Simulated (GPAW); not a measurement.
# Local fields in the response of BeTe

BeTe (space group F4̄3m, No. 216), with a = 5.540 Å. The run used PBE in GPAW, in the random-phase approximation with local fields, on a mesh of 11 × 11 × 11 k-points, with Lorentzian lines of 0.30 eV full width, widened afterwards by a Gaussian of 0.43 eV to dampen the ripples of the k-mesh.

An outer field makes the electrons answer unevenly within the cell, and that unevenness acts back on them. Leaving it out gives the dashed curve.

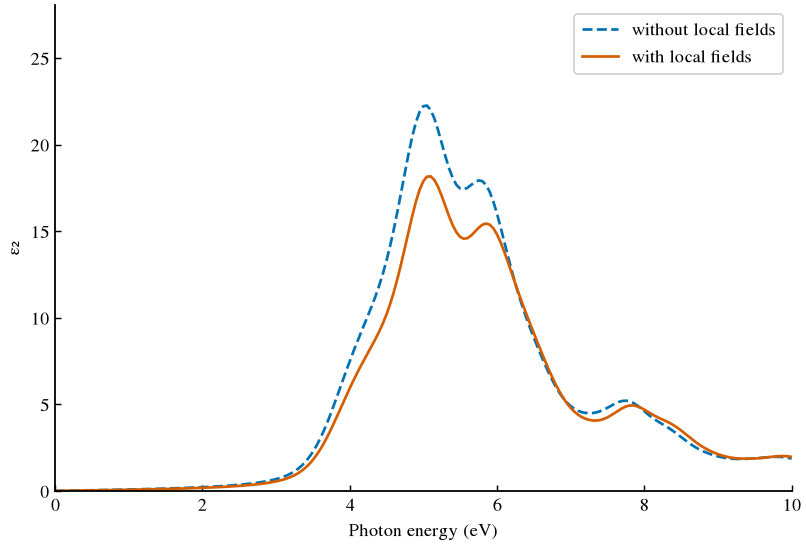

Local fields take the electrons' dielectric constant ε∞ from 7.92 to 7.04, a change of −11.1 %. Over the range shown they shrink the area under ε₂ by 12 %. The tallest peak of ε₂ stays near 5.1 eV while its height goes from 22.3 to 18.2.

Weak waves in the curves can still stem from the k-mesh. The attraction between electron and hole is left out; it would move strength to lower energies. The smallest gap of all, 1.88 eV on the mesh, is indirect; the weak absorption that sets in there needs phonons and is missing here. PBE as a rule gives too small gaps, so direct absorption probably starts at a higher energy in the real crystal. Spin–orbit coupling, sizeable for Te, isn't included.

Values given without a source come from calculations.

Wall times in the study that this comes from, which may hold more runs than are used here (GPAW, PBE, BeTe, 2 atoms, cutoff 500 eV), all on 1 thread of Arm Neoverse V1, shared host:

| run | k-mesh | local-field cutoff | wall time |
| --- | --- | --- | --- |
| SCF | 7×7×7 | – | 5.1 s |
| states at fixed density | 11×11×11 | – | 97 s |
| dielectric function | 11×11×11 | 50 eV | 6.4 s |

Each time is that of one step. Some steps read the files of earlier runs, which need not all be listed here.
